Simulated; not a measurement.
# Geometry relaxation of InGaP2 (part 1 of 2)

InGaP2 (R3m, 4 atoms in the cell), computed with DFT LDA, scalar-relativistic, plane waves, PAW, no spin polarisation.

The structure derives from a Materials Project entry. It belongs to a series of runs on one base structure; here: relaxed at 25 GPa. Figures and captions count atoms from 1; the log counts them from 0 in places.

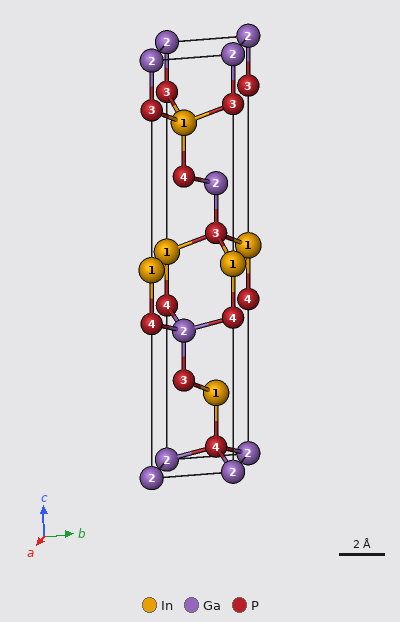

**Figure 1.** The structure as given in the input (ball-and-stick view of the cell 3 times as large as that of the calculation, set on its symmetry axes, seen slightly off an axis; atoms are numbered from 1 in the order of the input). An atom can appear more than once, as a periodic image. Near neighbours in the periodic cell (some may lie outside the picture): In has 4 P at 2.41 to 2.45 Å; Ga has 4 P at 2.27 to 2.32 Å; P has 1 Ga at 2.27 Å and 3 In at 2.41 Å; P has 3 Ga at 2.32 Å and 1 In at 2.45 Å.

**The input**
```yaml
crystal:
  lattice:
    - [1.9240538976, 1.1108530357, 6.3404566974]
    - [-1.9240538976, 1.1108530357, 6.3404566974]
    - [0.0, -2.2217060715, 6.3404566974]
  atoms:
    - { symbol: In, position: [0.5015307869, 0.5015307869, 0.5015307869] }
    - { symbol: Ga, position: [-0.0004911676, -0.0004911676, -0.0004911676] }
    - { symbol: P, position: [0.118708935, 0.118708935, 0.118708935] }
    - { symbol: P, position: [0.6302504456, 0.6302504456, 0.6302504456] }
basis:
  ecutwfc: 420
kpoints:
  mp_grid: { grid: [12, 12, 12] }
hamiltonian:
  xc: lda
scf:
  occupations: { method: fixed }
output:
  forces: true
  stress: true
  eigenvalues: true
  write_density: true
  write_potential: true
  elf: true
  volumetric_format: npy
relax:
  adjacent_minimum: "off"
  f_tol: 0.001
  max_steps: 60
  cell: { stress_tol: 0.02, p_target: 25.0 }
```

Run on 2 threads of AMD EPYC (Zen 5), 16 GiB of memory available, shared host.

Run as:
```bash
dft run input.yaml --threads 2 --pin off --max-ram 6144MiB --backend cpu --events-out ev --progress --plain --runs-dir out
```

**What the program printed**
```
basis.fft_grid_basis auto: the FFT boxes are laid along the combinations [[1, -1, 0], [0, 1, 0], [0, -1, 1]] of the cell's own vectors, 3.848, 6.718 and 3.848 Å long. The dense box has 27×45×27 points. Along the cell's own vectors, as sized, it would have 45×45×45, 2.78 times as many. Of the 6 symmetry operations that the crystal satisfies within crystal.symmetry.tolerance (time reversal apart; of a slab, those that keep its plane) the dense box along the cell's own vectors carries 6, and the one as laid loses 4 of those. basis.fft_grid_basis: typed keeps the cell's own vectors: state it where this run's energies or levels are differenced outside the engine with another run's, or held beside a run that keeps those vectors. Those combinations have planes normal to reciprocal vector 3, as the cell's own vectors have. Each planar average written beside output.write_density, output.write_potential has a row for each plane of the box: 27. The volumetric files lie along those combinations, not along the cell's own vectors: a cube or XSF file states them, and fields.json those of NumPy files.
Engine: dft, x86_64-unknown-linux-gnu
Pseudopotentials: kind: paw
Pseudopotential: In, paw, valence charge 13, recommended cutoff 420 eV (normal), In.paw
Pseudopotential: Ga, paw, valence charge 13, recommended cutoff 420 eV (normal), Ga.paw
Pseudopotential: P, paw, valence charge 5, recommended cutoff 420 eV (normal), P.paw
Functional definition: SPW92
  exchange = slater_x
  correlation = pw_c
Crystal: 4 atoms, lattice volume = 81.310 Å³
Basis set: ecut = 420 eV, 1575 PW (Γ), FFT grids on a1−a2, a2, −a2+a3
Bands: 22, of which v1, the nominal top of the filled ones, is band 18 counted from 1 (17 counted from 0)
Symmetry: 6 space group operations
Space group: R3m (ITA 160), of the structure as read, at distance tolerance 4.3e-5 Å
k-points: 189 of 1728 (time reversal used)
Non-local potential: In, projectors of the file, l = 0: 2, l = 1: 2, l = 2: 2, l = 3: 2
Non-local potential: Ga, projectors of the file, l = 0: 2, l = 1: 2, l = 2: 3, l = 3: 1
Non-local potential: P, projectors of the file, l = 0: 2, l = 1: 2, l = 2: 2
PAW form: soft (Blöchl's): semilocal exchange-correlation on the pseudo side does not see the compensation charge
PAW frozen core: In, regenerated for the run's functional, and the local potential with it (the file was generated under x = pbe(κ = 0.804, μ = 0.2195149727645171), c = pbe(β = 0.06672455060314922))
PAW frozen core: Ga, regenerated for the run's functional, and the local potential with it (the file was generated under x = pbe(κ = 0.804, μ = 0.2195149727645171), c = pbe(β = 0.06672455060314922))
PAW frozen core: P, regenerated for the run's functional, and the local potential with it (the file was generated under x = pbe(κ = 0.804, μ = 0.2195149727645171), c = pbe(β = 0.06672455060314922))
PAW one-centre angular grid: In, 590 points (default); XC on 64 Gauss nodes
PAW one-centre angular grid: Ga, 590 points (default); XC on 64 Gauss nodes
PAW one-centre angular grid: P, 110 points (default); XC on 64 Gauss nodes
Initial density: superposition of atomic densities (neutral atoms: chi_scale 0, normalization atom), corrected by the library's trained network
Initial wavefunctions: pseudopotential atomic-orbital guess
Functional: x = slater, c = lda
SCF iter   1: F=—  HF=-10617.022949 eV  |F-HF|=—  |Δ(HF+E_count)|=         —  Δρ=7.66e-3  dr2=4.11e-2  ethr=1.77e-3  ⟨swp⟩=5.2  Hψ=18153  notcnv=0  defer=334
preconditioner: auto → Resta (q_TF=auto, 2.382 Å⁻¹)  ε∞=4.2  [insulator: Δε(μ)=1.005 eV  Ē_g=13.906 eV  n_scr=22 (ndim 8)  ℏωp=24.7 eV  f_vac=0.005  ε∞_Penn≈4.2]
SCF iter   2: F=—  HF=-10617.009695 eV  |F-HF|=—  |Δ(HF+E_count)|=   1.33e-2  Δρ=3.54e-3  dr2=8.29e-3  ethr=1.14e-4  ⟨swp⟩=2.1  Hψ=7161  notcnv=0  defer=377
SCF iter   3: F=—  HF=-10617.007255 eV  |F-HF|=—  |Δ(HF+E_count)|=   2.44e-3  Δρ=6.23e-4  dr2=3.18e-4  ethr=2.30e-5  ⟨swp⟩=4.0  Hψ=8444  notcnv=0  defer=378
SCF iter   4: F=—  HF=-10617.007231 eV  |F-HF|=—  |Δ(HF+E_count)|=   2.43e-5  Δρ=3.55e-4  dr2=8.26e-5  ethr=8.84e-7  ⟨swp⟩=2.0  Hψ=7916  notcnv=0  defer=375
SCF iter   5: F=—  HF=-10617.007156 eV  |F-HF|=—  |Δ(HF+E_count)|=   7.43e-5  Δρ=8.96e-5  dr2=8.18e-6  ethr=2.29e-7  ⟨swp⟩=2.0  Hψ=7644  notcnv=0  defer=371
SCF iter   6: F=—  HF=-10617.007158 eV  |F-HF|=—  |Δ(HF+E_count)|=   1.20e-6  Δρ=2.29e-5  dr2=3.61e-7  ethr=2.27e-8  ⟨swp⟩=1.9  Hψ=4784  notcnv=0  defer=372
SCF iter   7: F=-10617.007158 eV  HF=-10617.007158 eV  |F-HF|=2.78e-10  |Δ(HF+E_count)|=   7.75e-8  Δρ=3.53e-6  dr2=1.05e-8  ethr=2.78e-10  ⟨swp⟩=15.0  Hψ=38136  notcnv=0
SCF 1 converged in 7 iterations: F = -10617.007158 eV  dr2 = 1.05e-8
  greatest PAW one-centre occupation: 0.994 electrons in one spin orbital (limit 2), on the Ga atom at site 1 (counted from 0), in its partial waves of l = 2
relax step   1: F+E_penalty+E_count = -10617.00715763 eV  Δ(F+E_penalty+E_count) = +0.000e0 eV  max|allowed force component| = 7.216e-4 eV/Å  Δτ_max = 0.0000 Å  P = +7.989 GPa  Ω = 81.310 Å³  (7 SCF iters, dr2 threshold 1.00e-7 eV, accepted)
Crystal: 4 atoms, lattice volume = 70.200 Å³
Basis set: ecut = 420 eV, 1395 PW (Γ), FFT grids on a1−a2, a2, −a2+a3
Initial density: handed on by an earlier stage of this run
Initial wavefunctions: those handed on with the density
iter 1 solved again at ethr=2.84e-4 eV; its pass at ethr=3.10e-3 eV (dr2=1.02e-1 eV) is discarded
SCF iter   1: F=—  HF=-10615.791619 eV  |F-HF|=—  |Δ(HF+E_count)|=         —  Δρ=1.02e-2  dr2=1.04e-1  ethr=2.84e-4  ⟨swp⟩=1.7  Hψ=22883  notcnv=0  defer=337
preconditioner: auto → Resta (q_TF=auto, 2.441 Å⁻¹)  ε∞=4.4  [insulator: Δε(μ)=0.859 eV  Ē_g=14.489 eV  n_scr=22 (ndim 8)  ℏωp=26.6 eV  f_vac=0.000  ε∞_Penn≈4.4]
SCF iter   2: F=—  HF=-10615.758857 eV  |F-HF|=—  |Δ(HF+E_count)|=   3.28e-2  Δρ=4.85e-3  dr2=2.18e-2  ethr=2.84e-4  ⟨swp⟩=2.8  Hψ=5801  notcnv=0  defer=378
SCF iter   3: F=—  HF=-10615.751750 eV  |F-HF|=—  |Δ(HF+E_count)|=   7.11e-3  Δρ=1.25e-3  dr2=1.12e-3  ethr=6.06e-5  ⟨swp⟩=2.8  Hψ=6263  notcnv=0  defer=377
SCF iter   4: F=—  HF=-10615.751610 eV  |F-HF|=—  |Δ(HF+E_count)|=   1.40e-4  Δρ=6.50e-4  dr2=2.66e-4  ethr=3.12e-6  ⟨swp⟩=2.6  Hψ=8142  notcnv=0  defer=378
SCF iter   5: F=—  HF=-10615.751495 eV  |F-HF|=—  |Δ(HF+E_count)|=   1.16e-4  Δρ=1.70e-4  dr2=2.17e-5  ethr=7.38e-7  ⟨swp⟩=2.0  Hψ=7974  notcnv=0  defer=366
SCF iter   6: F=—  HF=-10615.751494 eV  |F-HF|=—  |Δ(HF+E_count)|=   1.08e-6  Δρ=5.44e-5  dr2=1.41e-6  ethr=6.04e-8  ⟨swp⟩=2.0  Hψ=7548  notcnv=0  defer=364
SCF iter   7: F=-10615.751494 eV  HF=-10615.751494 eV  |F-HF|=3.18e-8  |Δ(HF+E_count)|=   3.59e-7  Δρ=1.32e-5  dr2=6.40e-8  ethr=1.11e-9  ⟨swp⟩=17.1  Hψ=43768  notcnv=0
SCF 2 converged in 7 iterations: F = -10615.751494 eV  dr2 = 6.40e-8
  Residual-converged pass: ⟨swp⟩=1.1  Hψ=4926  notcnv=0  max |occ|·‖R‖ = 7.1e-9 eV (tolerance 1.0e-8 eV)  dr2=6.40e-8  dr2_onsite=5.37e-8  max |Δocc| = 0.0e0
relax step   2: F+E_penalty+E_count = -10615.75149391 eV  Δ(F+E_penalty+E_count) = +1.256e0 eV  max|allowed force component| = 8.134e-1 eV/Å  Δτ_max = 0.0198 Å  P = +30.612 GPa  Ω = 70.200 Å³  energy of the carried Pulay correction = +3.820e-3 eV  (7 SCF iters, dr2 threshold 4.00e-7 eV, accepted)
Crystal: 4 atoms, lattice volume = 72.537 Å³
Basis set: ecut = 420 eV, 1425 PW (Γ), FFT grids on a1−a2, a2, −a2+a3
iter 1 solved again at ethr=2.60e-5 eV; its pass at ethr=3.10e-3 eV (dr2=9.37e-3 eV) is discarded
SCF iter   1: F=—  HF=-10616.175407 eV  |F-HF|=—  |Δ(HF+E_count)|=         —  Δρ=3.07e-3  dr2=9.47e-3  ethr=2.60e-5  ⟨swp⟩=3.0  Hψ=21984  notcnv=0  defer=377
preconditioner: auto → Resta (q_TF=auto, 2.428 Å⁻¹)  ε∞=4.3  [insulator: Δε(μ)=0.714 eV  Ē_g=14.402 eV  n_scr=22 (ndim 8)  ℏωp=26.2 eV  f_vac=0.000  ε∞_Penn≈4.3]
SCF iter   2: F=—  HF=-10616.172685 eV  |F-HF|=—  |Δ(HF+E_count)|=   2.72e-3  Δρ=1.46e-3  dr2=1.87e-3  ethr=2.60e-5  ⟨swp⟩=2.6  Hψ=5916  notcnv=0  defer=378
SCF iter   3: F=—  HF=-10616.172180 eV  |F-HF|=—  |Δ(HF+E_count)|=   5.05e-4  Δρ=3.80e-4  dr2=9.25e-5  ethr=5.20e-6  ⟨swp⟩=3.7  Hψ=8555  notcnv=0  defer=378
SCF iter   4: F=—  HF=-10616.172170 eV  |F-HF|=—  |Δ(HF+E_count)|=   1.02e-5  Δρ=1.97e-4  dr2=2.47e-5  ethr=2.57e-7  ⟨swp⟩=2.0  Hψ=7620  notcnv=0  defer=354
SCF iter   5: F=—  HF=-10616.172157 eV  |F-HF|=—  |Δ(HF+E_count)|=   1.30e-5  Δρ=4.63e-5  dr2=1.54e-6  ethr=6.85e-8  ⟨swp⟩=2.0  Hψ=7455  notcnv=0  defer=334
SCF iter   6: F=-10616.172157 eV  HF=-10616.172157 eV  |F-HF|=6.15e-9  |Δ(HF+E_count)|=   2.24e-7  Δρ=1.21e-5  dr2=7.61e-8  ethr=1.11e-9  ⟨swp⟩=16.8  Hψ=39868  notcnv=0
SCF 3 converged in 6 iterations: F = -10616.172157 eV  dr2 = 7.61e-8
  Residual-converged pass: ⟨swp⟩=1.0  Hψ=4919  notcnv=0  max |occ|·‖R‖ = 7.1e-9 eV (tolerance 1.0e-8 eV)  dr2=7.61e-8  dr2_onsite=1.74e-8  max |Δocc| = 0.0e0
relax step   3: F+E_penalty+E_count = -10616.17215712 eV  Δ(F+E_penalty+E_count) = -4.207e-1 eV  max|allowed force component| = 8.380e-2 eV/Å  Δτ_max = 0.0322 Å  P = +24.124 GPa  Ω = 72.537 Å³  energy of the carried Pulay correction = +2.969e-3 eV  (6 SCF iters, dr2 threshold 4.00e-7 eV, accepted)
Crystal: 4 atoms, lattice volume = 72.181 Å³
iter 1 solved again at ethr=4.14e-7 eV; its pass at ethr=3.10e-3 eV (dr2=1.49e-4 eV) is discarded
SCF iter   1: F=—  HF=-10616.118307 eV  |F-HF|=—  |Δ(HF+E_count)|=         —  Δρ=4.68e-4  dr2=1.74e-4  ethr=4.14e-7  ⟨swp⟩=3.0  Hψ=20823  notcnv=0  defer=378
preconditioner: auto → Resta (q_TF=auto, 2.430 Å⁻¹)  ε∞=4.3  [insulator: Δε(μ)=0.706 eV  Ē_g=14.396 eV  n_scr=22 (ndim 8)  ℏωp=26.2 eV  f_vac=0.000  ε∞_Penn≈4.3]
SCF iter   2: F=—  HF=-10616.118255 eV  |F-HF|=—  |Δ(HF+E_count)|=   5.18e-5  Δρ=2.28e-4  dr2=4.16e-5  ethr=4.14e-7  ⟨swp⟩=2.1  Hψ=5291  notcnv=0  defer=378
SCF iter   3: F=—  HF=-10616.118242 eV  |F-HF|=—  |Δ(HF+E_count)|=   1.33e-5  Δρ=7.11e-5  dr2=3.26e-6  ethr=1.16e-7  ⟨swp⟩=2.0  Hψ=7563  notcnv=0  defer=378
SCF iter   4: F=—  HF=-10616.118240 eV  |F-HF|=—  |Δ(HF+E_count)|=   1.94e-6  Δρ=2.81e-5  dr2=7.54e-7  ethr=9.07e-9  ⟨swp⟩=2.0  Hψ=7572  notcnv=0  defer=378
SCF iter   5: F=-10616.118240 eV  HF=-10616.118240 eV  |F-HF|=1.96e-8  |Δ(HF+E_count)|=   1.53e-7  Δρ=8.51e-6  dr2=6.93e-8  ethr=1.11e-9  ⟨swp⟩=16.1  Hψ=39229  notcnv=0
SCF 4 converged in 5 iterations: F = -10616.118240 eV  dr2 = 6.93e-8
  Residual-converged pass: ⟨swp⟩=1.0  Hψ=4923  notcnv=0  max |occ|·‖R‖ = 7.0e-9 eV (tolerance 1.0e-8 eV)  dr2=6.93e-8  dr2_onsite=2.22e-9  max |Δocc| = 0.0e0
relax step   4: F+E_penalty+E_count = -10616.11823960 eV  Δ(F+E_penalty+E_count) = +5.392e-2 eV  max|allowed force component| = 3.235e-2 eV/Å  Δτ_max = 0.0050 Å  P = +24.940 GPa  Ω = 72.181 Å³  energy of the carried Pulay correction = +3.097e-3 eV  (5 SCF iters, dr2 threshold 4.00e-7 eV, accepted)
Crystal: 4 atoms, lattice volume = 72.145 Å³
Basis set: ecut = 420 eV, 1413 PW (Γ), FFT grids on a1−a2, a2, −a2+a3
iter 1 solved again at ethr=2.39e-8 eV; its pass at ethr=3.10e-3 eV (dr2=8.59e-6 eV) is discarded
SCF iter   1: F=—  HF=-10616.112628 eV  |F-HF|=—  |Δ(HF+E_count)|=         —  Δρ=1.21e-4  dr2=9.08e-6  ethr=2.39e-8  ⟨swp⟩=3.0  Hψ=20501  notcnv=0  defer=352
preconditioner: auto → Resta (q_TF=auto, 2.430 Å⁻¹)  ε∞=4.3  [insulator: Δε(μ)=0.690 eV  Ē_g=14.399 eV  n_scr=22 (ndim 8)  ℏωp=26.2 eV  f_vac=0.000  ε∞_Penn≈4.3]
SCF iter   2: F=—  HF=-10616.112625 eV  |F-HF|=—  |Δ(HF+E_count)|=   2.29e-6  Δρ=6.19e-5  dr2=2.59e-6  ethr=2.39e-8  ⟨swp⟩=2.2  Hψ=5086  notcnv=0  defer=351
SCF iter   3: F=—  HF=-10616.112625 eV  |F-HF|=—  |Δ(HF+E_count)|=   8.22e-7  Δρ=1.75e-5  dr2=2.32e-7  ethr=7.19e-9  ⟨swp⟩=2.0  Hψ=7570  notcnv=0  defer=353
SCF iter   4: F=-10616.112624 eV  HF=-10616.112624 eV  |F-HF|=4.09e-8  |Δ(HF+E_count)|=   1.24e-7  Δρ=6.78e-6  dr2=3.64e-8  ethr=1.82e-10  ⟨swp⟩=14.9  Hψ=42092  notcnv=0
SCF 5 converged in 4 iterations: F = -10616.112624 eV  dr2 = 3.64e-8
  Residual-converged pass: ⟨swp⟩=1.0  Hψ=4918  notcnv=0  max |occ|·‖R‖ = 7.1e-9 eV (tolerance 1.0e-8 eV)  dr2=3.64e-8  dr2_onsite=2.36e-8  max |Δocc| = 0.0e0
relax step   5: F+E_penalty+E_count = -10616.11262434 eV  Δ(F+E_penalty+E_count) = +5.615e-3 eV  max|allowed force component| = 4.685e-3 eV/Å  Δτ_max = 0.0020 Å  P = +25.008 GPa  Ω = 72.145 Å³  energy of the carried Pulay correction = +3.110e-3 eV  (4 SCF iters, dr2 threshold 6.54e-8 eV, accepted)
Crystal: 4 atoms, lattice volume = 72.149 Å³
iter 1 solved again at ethr=5.33e-10 eV; its pass at ethr=3.10e-3 eV (dr2=1.92e-7 eV) is discarded
SCF iter   1: F=—  HF=-10616.113206 eV  |F-HF|=—  |Δ(HF+E_count)|=         —  Δρ=1.99e-5  dr2=1.93e-7  ethr=5.33e-10  ⟨swp⟩=3.0  Hψ=20119  notcnv=0
preconditioner: auto → Resta (q_TF=auto, 2.430 Å⁻¹)  ε∞=4.3  [insulator: Δε(μ)=0.688 eV  Ē_g=14.399 eV  n_scr=22 (ndim 8)  ℏωp=26.2 eV  f_vac=0.000  ε∞_Penn≈4.3]
SCF iter   2: F=—  HF=-10616.113206 eV  |F-HF|=—  |Δ(HF+E_count)|=   5.16e-8  Δρ=9.99e-6  dr2=5.53e-8  ethr=5.33e-10  ⟨swp⟩=2.9  Hψ=7533  notcnv=0
SCF iter   3: F=—  HF=-10616.113206 eV  |F-HF|=—  |Δ(HF+E_count)|=   1.18e-8  Δρ=4.10e-6  dr2=1.11e-8  ethr=1.54e-10  ⟨swp⟩=2.9  Hψ=7514  notcnv=0
SCF iter   4: F=-10616.113206 eV  HF=-10616.113206 eV  |F-HF|=2.18e-10  |Δ(HF+E_count)|=   5.09e-9  Δρ=8.71e-7  dr2=7.44e-10  ethr=3.81e-12  ⟨swp⟩=9.9  Hψ=35129  notcnv=0
SCF 6 converged in 4 iterations: F = -10616.113206 eV  dr2 = 7.44e-10
relax step   6: F+E_penalty+E_count = -10616.11320604 eV  Δ(F+E_penalty+E_count) = -5.817e-4 eV  max|allowed force component| = 2.777e-3 eV/Å  Δτ_max = 0.0003 Å  P = +24.998 GPa  Ω = 72.149 Å³  energy of the carried Pulay correction = +3.108e-3 eV  (4 SCF iters, dr2 threshold 1.37e-9 eV, accepted)
Crystal: 4 atoms, lattice volume = 72.147 Å³
iter 1 solved again at ethr=9.97e-11 eV; its pass at ethr=3.10e-3 eV (dr2=3.59e-8 eV) is discarded
SCF iter   1: F=—  HF=-10616.113032 eV  |F-HF|=—  |Δ(HF+E_count)|=         —  Δρ=6.67e-6  dr2=4.16e-8  ethr=9.97e-11  ⟨swp⟩=3.3  Hψ=20452  notcnv=0
SCF iter   2: F=—  HF=-10616.113032 eV  |F-HF|=—  |Δ(HF+E_count)|=   9.65e-9  Δρ=3.24e-6  dr2=6.62e-9  ethr=9.97e-11  ⟨swp⟩=2.0  Hψ=4937  notcnv=0
SCF iter   3: F=-10616.113032 eV  HF=-10616.113032 eV  |F-HF|=8.37e-11  |Δ(HF+E_count)|=   1.74e-9  Δρ=7.20e-7  dr2=3.39e-10  ethr=1.34e-12  ⟨swp⟩=8.6  Hψ=31565  notcnv=0
SCF 7 converged in 3 iterations: F = -10616.113032 eV  dr2 = 3.39e-10
relax step   7: F+E_penalty+E_count = -10616.11303184 eV  Δ(F+E_penalty+E_count) = +1.742e-4 eV  max|allowed force component| = 2.072e-4 eV/Å  Δτ_max = 0.0001 Å  P = +25.000 GPa  Ω = 72.147 Å³  energy of the carried Pulay correction = +3.109e-3 eV  (3 SCF iters, dr2 threshold 4.82e-10 eV, accepted)
Initial wavefunctions: pseudopotential atomic-orbital guess (no wavefunctions were taken with the density)
iter 1 solved again at ethr=9.44e-8 eV; its pass at ethr=3.10e-3 eV (dr2=3.40e-5 eV) is discarded
SCF iter   1: F=—  HF=-10616.110605 eV  |F-HF|=—  |Δ(HF+E_count)|=         —  Δρ=1.46e-4  dr2=2.59e-6  ethr=9.44e-8  ⟨swp⟩=4.7  Hψ=31019  notcnv=0  defer=378
SCF iter   2: F=—  HF=-10616.110606 eV  |F-HF|=—  |Δ(HF+E_count)|=   3.39e-7  Δρ=9.14e-5  dr2=1.68e-6  ethr=7.20e-9  ⟨swp⟩=2.0  Hψ=7379  notcnv=0  defer=375
SCF iter   3: F=—  HF=-10616.110606 eV  |F-HF|=—  |Δ(HF+E_count)|=   4.15e-7  Δρ=1.88e-5  dr2=5.12e-8  ethr=4.67e-9  ⟨swp⟩=2.0  Hψ=6799  notcnv=0  defer=376
SCF iter   4: F=—  HF=-10616.110606 eV  |F-HF|=—  |Δ(HF+E_count)|=   1.68e-7  Δρ=3.10e-6  dr2=5.00e-9  ethr=1.42e-10  ⟨swp⟩=2.5  Hψ=7679  notcnv=0  defer=375
SCF iter   5: F=—  HF=-10616.110606 eV  |F-HF|=—  |Δ(HF+E_count)|=   2.41e-9  Δρ=1.20e-6  dr2=3.63e-10  ethr=1.39e-11  ⟨swp⟩=2.0  Hψ=7543  notcnv=0  defer=375
SCF iter   6: F=—  HF=-10616.110606 eV  |F-HF|=—  |Δ(HF+E_count)|=   1.32e-9  Δρ=3.07e-7  dr2=3.46e-11  ethr=1.01e-12  ⟨swp⟩=2.0  Hψ=7579  notcnv=0  defer=375
SCF iter   7: F=-10616.110606 eV  HF=-10616.110606 eV  |F-HF|=1.82e-12  |Δ(HF+E_count)|=  3.64e-12  Δρ=6.01e-8  dr2=2.30e-12  ethr=1.00e-12  ⟨swp⟩=12.3  Hψ=28725  notcnv=0
SCF 8 converged in 7 iterations: F = -10616.110606 eV  dr2 = 2.30e-12
```

Cost: the LDA cell relaxation behind this (4 atoms in its input) took 57 s (wall time) on 2 threads of AMD EPYC 9R45 (Zen 5). The machine was shared, and the program was a development build.
